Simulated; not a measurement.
# How BeS expands on heating

BeS (space group F4̄3m, No. 216), a = 4.796 Å. Computed with LDA phonons from the program in the quasi-harmonic approximation.

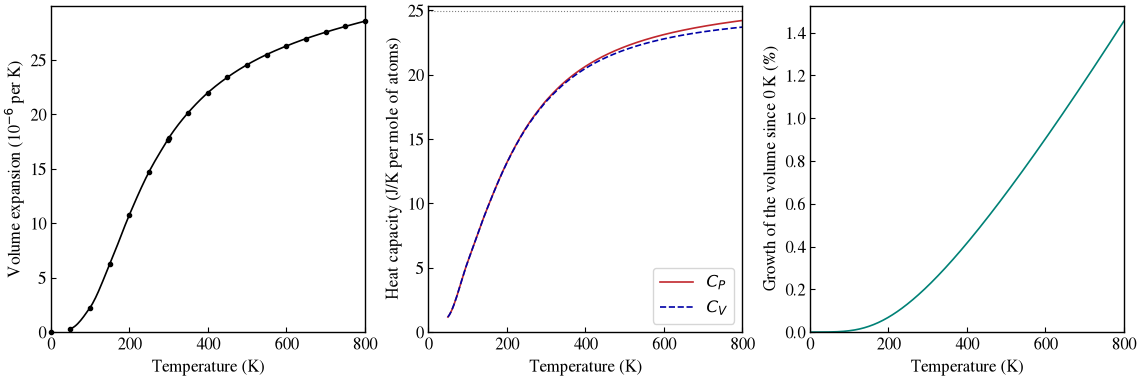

At 300 K the volume grows by 17.8 × 10⁻⁶ per kelvin, which is 5.9 × 10⁻⁶ for a length. At 800 K the heat capacity at constant pressure exceeds that at constant volume by 0.5 J/K per mole of atoms. From 0 to 800 K the volume grows by 1.45 % in all. These are quasi-harmonic values: phonons at several volumes, no other anharmonic effects.

The run (DFPT phonons and thermal expansion, LDA, BeS, 2 atoms, k-mesh 8×8×8, cutoff 487.2 eV, q-mesh 4×4×4) took 1.7 min on 4 threads of Arm Neoverse V2, shared host.
